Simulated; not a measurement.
# CH₂BClO: a few dozen steps of dynamics

Aim: follow CH₂BClO for 30 steps at constant energy (1500 K) and see how far bonds stretch and how energy moves between motion and potential.

Program: an electronic-structure code, Gaussian basis. Level of theory: revPBE/6-31G*. These are calculated values, not measurements.

### Step 1. The geometry

An earlier PBE0-D4 in a triple-zeta def2 set relaxation fixed the geometry.

SMILES `O=CBCl`, 6 atoms, charge 0, spin multiplicity 1.

Atoms are counted from 1 here; the program's logs count them from 0.

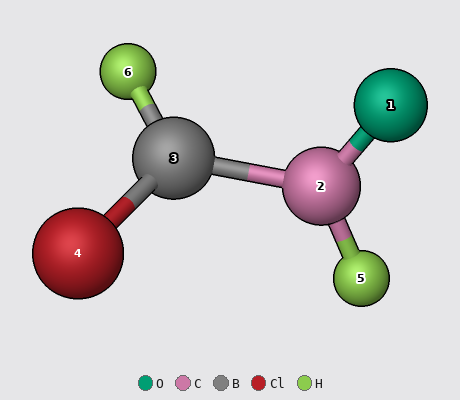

The geometry (oxygen teal, carbon pink, boron grey, chlorine red, hydrogen green); atoms are numbered from 1 in the order of the file.

### Step 2. The run

File in.yaml:

```yaml
crystal:
  periodic: [false, false, false]
  atoms:
    - {symbol: O, position_ang: [0.692693, 1.603462, 0.215451]}
    - {symbol: C, position_ang: [-0.023506, 0.779707, -0.306548]}
    - {symbol: B, position_ang: [-0.097489, -0.651571, 0.364969]}
    - {symbol: Cl, position_ang: [0.517046, -1.998444, -0.535892]}
    - {symbol: H, position_ang: [-0.551848, 1.020449, -1.257255]}
    - {symbol: H, position_ang: [-0.494796, -0.817603, 1.473175]}
basis:
  gaussian: {orbitals: "6-31G*"}
hamiltonian: {xc: {name: revPBE}}
md: {timestep: 2 fs, n_steps: 30, ensemble: nve, temperature: 1500, initial_velocities: maxwell_boltzmann, seed: 751}
```

Started as:

```
> dft run in.yaml --threads 2 --pin off --events-out ev --progress --plain --max-ram 4352MiB
```

Standard output, shortened:

```text
Functional definition: revPBE
  name "revPBE"
  cite "Zhang & Yang, Phys. Rev. Lett. 80, 890 (1998) doi:10.1103/PhysRevLett.80.890"
  cite "Perdew, Burke & Ernzerhof, Phys. Rev. Lett. 77, 3865 (1996) doi:10.1103/PhysRevLett.77.3865"
[...]
754 factors; their error is unknown
[...]
mean field -16311.57369699 eV, -599.4392769825 hartree, gradient 2.0e-5 eV, S^2 0.000000; 0 other end points of the search recorded, 0 dependent functions left out
[...]
reference -16311.57372318 eV, -599.4392779451 hartree; 19, 19 occupied and 49, 49 virtual orbitals, 754 factors
md step     0: t =     0.00 fs  T =  1500.0 K  F+E_penalty+E_count = -16311.57369699 eV  E_kin = 0.775560 eV  conserved = -16310.79813699 eV  (26 SCF iters)
[...]
md step     7: t =    14.00 fs  T =   679.7 K  F+E_penalty+E_count = -16311.08002512 eV  E_kin = 0.351409 eV  conserved = -16310.72861654 eV  (31 SCF iters)
[...]
md step    14: t =    28.00 fs  T =   805.9 K  F+E_penalty+E_count = -16311.19697311 eV  E_kin = 0.416695 eV  conserved = -16310.78027780 eV  (31 SCF iters)
[...]
md step    21: t =    42.00 fs  T =   640.3 K  F+E_penalty+E_count = -16311.07288171 eV  E_kin = 0.331072 eV  conserved = -16310.74180956 eV  (29 SCF iters)
[...]
md step    28: t =    56.00 fs  T =  1001.8 K  F+E_penalty+E_count = -16311.27104724 eV  E_kin = 0.517977 eV  conserved = -16310.75307063 eV  (29 SCF iters)
[...]
md step    29: t =    58.00 fs  T =  1367.5 K  F+E_penalty+E_count = -16311.49137182 eV  E_kin = 0.707071 eV  conserved = -16310.78430081 eV  (28 SCF iters)
[...]
md step    30: t =    60.00 fs  T =  1172.6 K  F+E_penalty+E_count = -16311.35648390 eV  E_kin = 0.606274 eV  conserved = -16310.75020995 eV  (27 SCF iters)
Total energy: -16311.35651012 eV, -599.4312955123 hartree
Atom 0 at     0.895252     1.294754     0.062703 Å, force     0.987275     1.156471     0.464192 eV/Å
Atom 1 at    -0.241408     0.900266    -0.145924 Å, force     0.937020    -3.073570    -0.241502 eV/Å
Atom 2 at    -0.366294    -0.661517     0.200537 Å, force    -0.478872     0.670870     0.710645 eV/Å
Atom 3 at     0.609156    -1.904529    -0.481237 Å, force     0.503974    -0.484447    -0.643979 eV/Å
Atom 4 at    -1.019814     1.462523    -0.579085 Å, force    -1.606384     1.821494    -0.691385 eV/Å
Atom 5 at    -1.002071    -0.992611     1.146726 Å, force    -0.343013    -0.090819     0.402030 eV/Å
Dipole moment:    -0.407909    -0.000974    -0.069376 e Å
```

Wall time 18 s (2 threads of Intel Xeon Platinum 8375C at 2.90GHz, shared host).

### Step 3. The trajectory

Every 2 steps, with energies from the start:

| time (fs) | T (K) | potential (meV) | conserved (meV) | C2–H5 (Å) |
| --- | --- | --- | --- | --- |
| 0.0 | 1500 | 0.0 | 0.00 | 1.114 |
| 4.0 | 1000 | 285.8 | 27.43 | 1.121 |
| 8.0 | 765 | 417.3 | 37.18 | 1.242 |
| 12.0 | 689 | 436.5 | 16.99 | 1.078 |
| 16.0 | 1151 | 194.4 | 13.72 | 1.127 |
| 20.0 | 1201 | 190.4 | 35.68 | 1.249 |
| 24.0 | 748 | 418.7 | 30.16 | 1.065 |
| 28.0 | 806 | 376.7 | 17.86 | 1.139 |
| 32.0 | 559 | 545.7 | 59.16 | 1.245 |
| 36.0 | 1159 | 216.1 | 39.96 | 1.063 |
| 40.0 | 1161 | 201.0 | 25.87 | 1.174 |
| 44.0 | 452 | 599.5 | 57.81 | 1.245 |
| 48.0 | 543 | 538.9 | 43.85 | 1.044 |
| 52.0 | 760 | 414.7 | 31.83 | 1.163 |
| 56.0 | 1002 | 302.6 | 45.07 | 1.227 |
| 60.0 | 1173 | 217.2 | 47.93 | 1.053 |

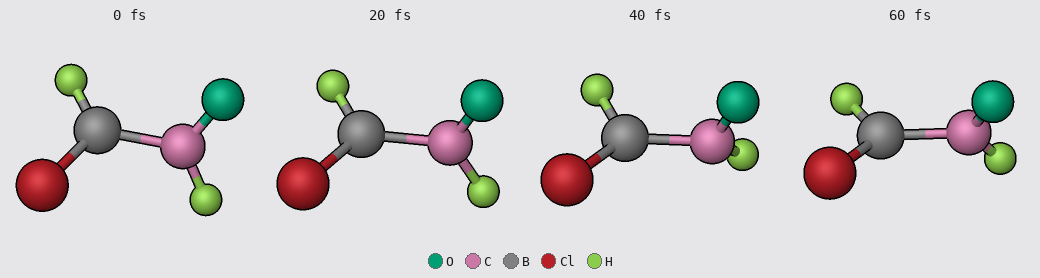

Four frames; sticks are those of the first frame.

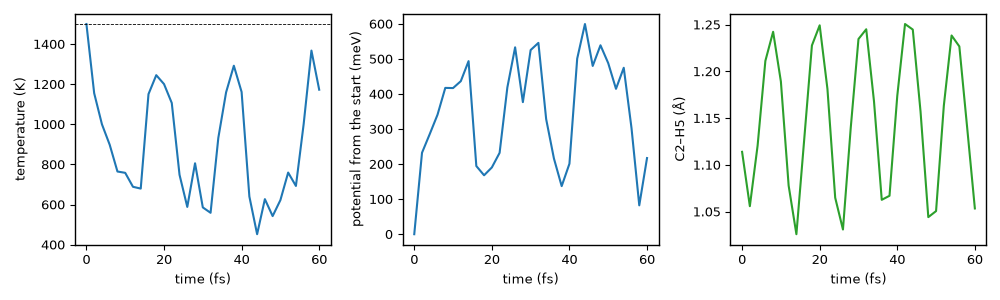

Temperature (the set value dashed), potential energy and the bond that swings most.

Positions (Å) and forces (eV/Å) at 60.0 fs:

```xyz
6

O     0.895    1.295    0.063    0.987    1.156    0.464
C    -0.241    0.900   -0.146    0.937   -3.074   -0.242
B    -0.366   -0.662    0.201   -0.479    0.671    0.711
Cl    0.609   -1.905   -0.481    0.504   -0.484   -0.644
H    -1.020    1.463   -0.579   -1.606    1.821   -0.691
H    -1.002   -0.993    1.147   -0.343   -0.091    0.402
```

### Step 4. Summary of results

| quantity | value |
| --- | --- |
| length | 30 steps of 2.0 fs |
| temperature, first and last frame | 1500, 1173 K |
| temperature, second half | mean 848 K, from 452 to 1368 K |
| swing of the potential | 600 meV |
| largest change of the conserved energy | 69.52 meV |
| range of C2–H5 | 1.026 to 1.251 Å |

The temperature starts at 1500 K and ranges from 452 to 1500 K; in so small a system it swings widely. The conserved energy moves by 69.52 meV, 11.6 % of the potential's swing: the step is long for the fastest motion. C2–H5 swings most, by 0.22 Å; no bond breaks. A run of 60 fs gives no averages.
